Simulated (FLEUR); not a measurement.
## Energy of La along an even scaling of the cell

System: La (2 atoms in the cell).
Method: Kohn-Sham DFT of a periodic cell, WC, all-electron, no spin polarisation (FLEUR MaX-R8.1 (later development tree)).

The 5 runs differ only in the geometry, by an even scaling of the cell at fixed fractional positions. The structure derives from an entry of the Crystallography Open Database.

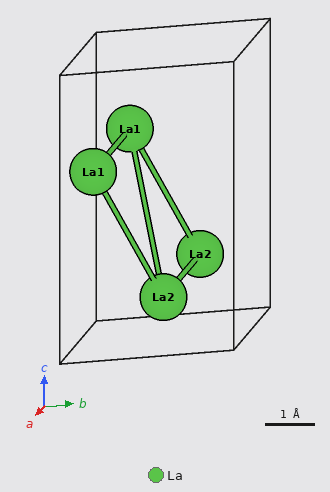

Figure 1. The structure of run 3 (ball-and-stick view of the cell of the calculation, repeated 2 × 1 × 1, seen slightly off an axis; atoms are numbered from 1 in the order of the input).

**Input of run 3**
```
<?xml version="1.0" encoding="UTF-8" standalone="no"?>
<fleurInput fleurInputVersion="0.39">
   <comment>
      La                                                                                                  
   </comment>
   <calculationSetup>
      <cutoffs Kmax="4.1" Gmax="12.7" GmaxXC="12.7" numbands="0"/>
      <scfLoop itmax="60" minDistance="0.00001" maxIterBroyd="15" imix="Anderson" alpha="0.05" precondParam="0.0" spinf="2.0" sdNocoIR="T"/>
      <coreElectrons ctail="T" frcor="F" kcrel="0" coretail_lmax="0"/>
      <xcFunctional name="wc" relativisticCorrections="F"/>
      <magnetism jspins="1"/>
      <soc l_soc="F" theta="0.0" phi="0.0" spav="F"/>
      <expertModes spex="0" secvar="F"/>
      <geometryOptimization l_f="F" forcealpha="1.0" forcemix="BFGS" epsdisp="0.00001" epsforce="0.00001"/>
      <ldaU l_linMix="F" mixParam="0.05" spinf="1.0"/>
   </calculationSetup>
   <cell>
      <bzIntegration valenceElectrons="22.0" mode="hist" fermiSmearingEnergy="0.00183747">
         <kPointListSelection listName="default-1"/>
         <!-- k-points included here -->
         <xi:include xmlns:xi="http://www.w3.org/2001/XInclude" href="kpts.xml"> </xi:include>
      </bzIntegration>
      <!-- symmetry operations included here -->
      <xi:include xmlns:xi="http://www.w3.org/2001/XInclude" href="sym.xml"> </xi:include>
      <bulkLattice scale="1.0">
         <bravaisMatrix>
            <row-1>    7.0864729672499998     0.0000000000000000     0.0000000000000000</row-1>
            <row-2>   -3.5432364836249999     6.1370656128859791     0.0000000000000000</row-2>
            <row-3>    0.0000000000000000     0.0000000000000000    11.4706375763219999</row-3>
         </bravaisMatrix>
      </bulkLattice>
   </cell>
   <atomSpecies>
      <species name="Lanthanum (La)" element="La" atomicNumber="57">
         <mtSphere radius="2.66" gridPoints="879" logIncrement="0.015"/>
         <atomicCutoffs lmax="11" lnonsphr="8"/>
         <electronConfig flipSpins="F">
            <coreConfig>(1s1/2) (2s1/2) (2p1/2) (2p3/2) (3s1/2) (3p1/2) (3p3/2) (4s1/2) (3d3/2) (3d5/2) (4p1/2) (4p3/2) (4d3/2) (4d5/2)</coreConfig>
            <valenceConfig>(5s1/2) (5p1/2) (5p3/2) (6s1/2) (5d3/2) (5d5/2)</valenceConfig>
            <stateOccupation state="(5d3/2)" spinUp="0.200000" spinDown="0.200000"/>
            <stateOccupation state="(5d5/2)" spinUp="0.300000" spinDown="0.300000"/>
         </electronConfig>
         <energyParameters s="6" p="5" d="5" f="4"/>
         <lo type="SCLO" l="0" n="5" eDeriv="0"/>
         <lo type="HELO" l="1" n="6" eDeriv="0"/>
         <lo type="HELO" l="1" n="6" eDeriv="1"/>
         <lo type="SCLO" l="2" n="5" eDeriv="2"/>
         <lo type="SCLO" l="3" n="4" eDeriv="2"/>
      </species>
   </atomSpecies>
   <atomGroups>
      <atomGroup species="Lanthanum (La)">
         <relPos label="                   1">-1.000/3.000 1.000/3.000 -1.000/4.000</relPos>
         <relPos label="                   2">1.000/3.000 -1.000/3.000 1.000/4.000</relPos>
         <force calculate="T" relaxXYZ="TTT"/>
      </atomGroup>
   </atomGroups>
   <output dos="F" band="F" slice="F">
      <checks vchk="F" cdinf="F"/>
      <bandDOS minEnergy="-.5*Htr" maxEnergy="0.5*Htr" sigma="0.015" storeEVData="T"/>
      <vacuumDOS vacdos="F" integ="F" star="F" nstars="0" locx1="0.0" locy1="0.0" locx2="0.0" locy2="0.0" nstm="0" tworkf="0.0"/>
      <unfoldingBand unfoldBand="F" supercellX="1" supercellY="1" supercellZ="1"/>
      <plotting iplot="0" polar="F">
         <plot TwoD="T" vec1="  1.0  0.0  0.0" vec2="  0.0  1.0  0.0" vec3="  0.0  0.0  1.0" zero="  0.0  0.0  0.0" file="plot"/>
      </plotting>
      <chargeDensitySlicing numkpt="0" minEigenval="0.0" maxEigenval="0.0" nnne="0" pallst="F"/>
      <specialOutput eonly="F"/>
      <moessbauerParams electricFieldGradient="T" isomerShift="T" coreHyperfine="T" valenceHyperfine="T"/>
      <magneticCircularDichroism mcd="F" energyLo="-10.0" energyUp="0.0"/>
   </output>
  <!-- We include the file relax.xml here to enable relaxations (see documentation) -->
  <xi:include xmlns:xi="http://www.w3.org/2001/XInclude" href="relax.xml"> <xi:fallback/> </xi:include>
</fleurInput>
```

Run 2 has the same physical settings and fractional positions; its lattice vectors (Å) are:
```
   3.699318    0.000000    0.000000
  -1.849659    3.203703    0.000000
   0.000000    0.000000    5.987963
```

**Results, with one run withheld**

| run | volume per atom (Å³) | free energy per atom, from the lowest run given (meV) |
| --- | --- | --- |
| 1 | 34.744 | 0.00 |
| 2 | 35.483 | ? |
| 3 | 36.962 | 9.04 |
| 4 | 38.440 | 26.17 |
| 5 | 39.179 | 37.74 |

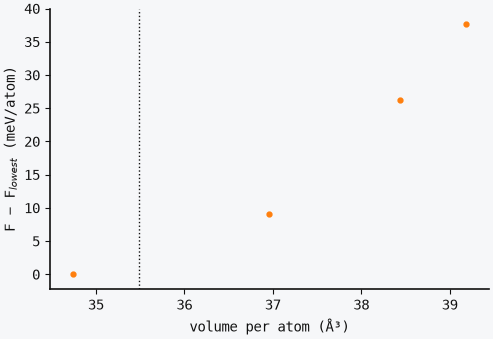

Figure 2. Free energy per atom of the runs given; the dotted line marks run 2.

What should run 2 give?

A quadratic polynomial in V^(−2/3) (the Birch–Murnaghan form), fitted to the 4 runs given, misses them by at most 0.11 meV per atom. With x = V^(−2/3) − 0.08963 Å⁻², it reads F = 11.893 − 6327.7 x + 8.2944e+05 x² (meV per atom). At run 2 it gives 0.40 meV per atom, and the run itself gives 0.68. The fit has its minimum at 35.008 Å³ per atom, where V d²F/dV² gives 29.5 GPa. Cell shape and fractional positions are held, so this is the stiffness under even scaling; the relaxed bulk modulus wasn't computed.

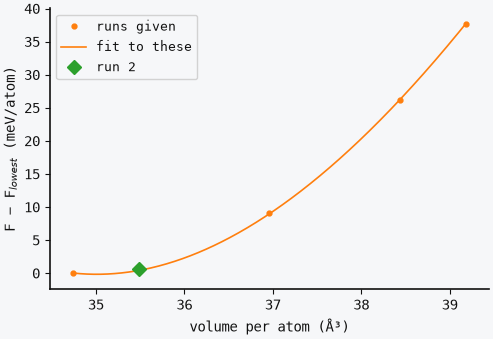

Figure 3. The fit and the withheld run.

**Output (run 2)**
```
Welcome to FLEUR        (www.flapw.de)
      MaX-Release 8.1          (www.max-centre.eu)

 ========== k-point set info ==========
 Selected k-point list: default-1
 k-point list type: mesh
 8 x 8 x 5
 Number of k points: 30

 ------------Calculation Setup---------------------------
 Number of MPI-tasks      :            1
 Number of PE/node        :            1
 Number of OMP-threads    :            1
 Most efficient MPI parallelization for:
           1           2           3           5           6          10          15          30
 Additional eigenvalue parallelization possible
 Number of basis functions:          644
 Approximate size of matrices (H+S) per k-point:         0.006 GB
 --------------------------------------------------------

 Iteration:     1   Distance:       3.83146175 me/bohr^3

 Iteration:     2   Distance:       3.62495685 me/bohr^3

 Iteration:     3   Distance:       0.72425967 me/bohr^3

 Iteration:     4   Distance:       0.29302847 me/bohr^3

 Iteration:     5   Distance:       0.23752424 me/bohr^3

 Iteration:     6   Distance:       0.02023946 me/bohr^3

 Iteration:     7   Distance:       0.02038790 me/bohr^3

 Iteration:     8   Distance:       0.00354935 me/bohr^3

 Iteration:     9   Distance:       0.00048254 me/bohr^3

 Iteration:    10   Distance:       0.00037854 me/bohr^3

 Iteration:    11   Distance:       0.00003499 me/bohr^3

 Iteration:    12   Distance:       0.00000712 me/bohr^3

 ********************************************************************
 Run finished successfully
 Stop message:
   all done
 ********************************************************************
```

Wall time of the runs with 2 atoms in the input: WC equation of state (4 runs), 44 to 52 s each; WC band structure, 55 s. They ran on one thread of Arm Neoverse V1. Launch command of the longest: `inpgen -f crystal.txt -profile fastHighL; fleur_MPI; fleur_MPI (bands)`. The times give a sense of scale, and aren't a controlled comparison. The hosts were shared, so the times are rough.
